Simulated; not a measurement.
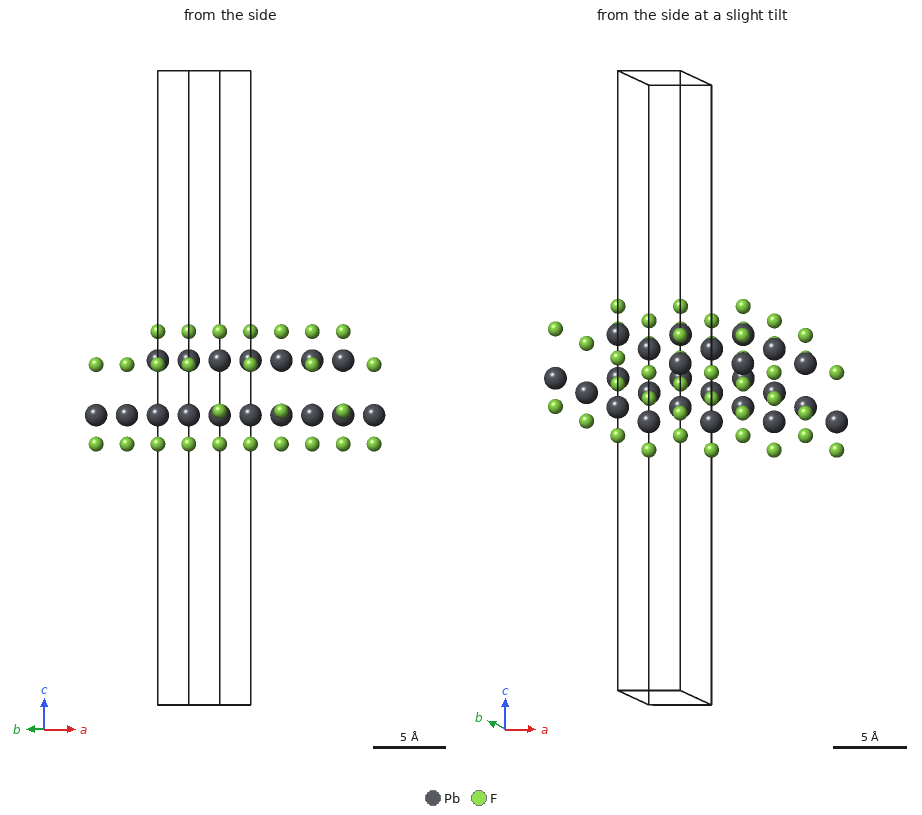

A spheres-only picture of a periodic slab, seen from the side and from the side at a slight tilt. The surface normal points up in side views; the box is the simulation cell. 3×3 cells are drawn in the plane, with atoms at the edges repeated.

The cell holds 2 Pb, 4 F.

Which species face the vacuum on either side?

The top face ends in F, the bottom face in F. The two faces are alike.

Give the thickness from the bottom atom to the top atom.

About 8 Å from the lowest to the highest atom, with about 37 Å of vacuum to the next image.

State the number of planes and their content from above.

Four planes: F / PbF / PbF / F.

Origin of the cell: a structure type filled with these elements by a generator (whether the compound takes this form wasn't checked). The geometry was optimised with DFT PBE+D3(BJ), scalar-relativistic, plane waves, PAW.

Run time: the PBE+D3(BJ) cell relaxation behind this (6 atoms in its input) took 2.4 min on one thread of Intel Xeon at 2.5 GHz (Skylake/Cascade Lake), with a peak memory of 0.8 GiB. The host was shared with other jobs. The program was a development build.
